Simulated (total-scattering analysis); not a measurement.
# Who sits next to whom in aqueous FeCl₂, 3.0 mol/kg?

Aqueous FeCl₂, 3.0 mol/kg at 300 K, in a periodic box of 948 atoms; classical molecular dynamics, divalent ions of Li, Roberts, Chakravorty and Merz (J. Chem. Theory Comput. 9, 2733 (2013)); Joung-Cheatham ions (J. Phys. Chem. B 112, 9020 (2008)); SPC/E water (Berendsen, Grigera and Straatsma, J. Phys. Chem. 91, 6269 (1987)). The density is 1.26 g/cm³. All curves are averages over 12.5 ps.

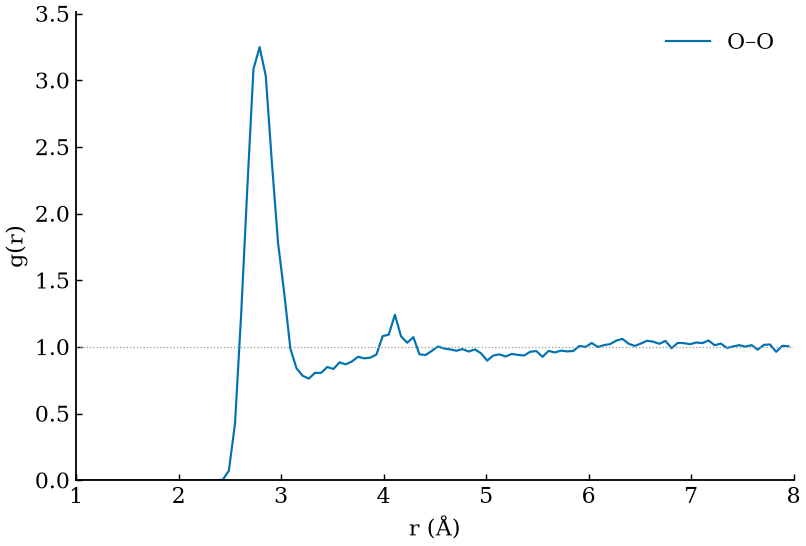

The O–O curve has its first peak at 2.81 Å and its first minimum at 3.28 Å. Counting up to there gives 4.14 O atoms around each O. g(r) doesn't fall to zero there (it stays at 0.79), so the count depends somewhat on where the shell is taken to end. At larger r the curves settle towards 1, since the order is only local. All other kinds of pairs, those with hydrogen among them, are left out.

Run time: 72 s on 1 thread of Arm Neoverse V2, shared host (LAMMPS, dynamics of 21748 steps in all, Fe4H150Cl8O75, 948 atoms).
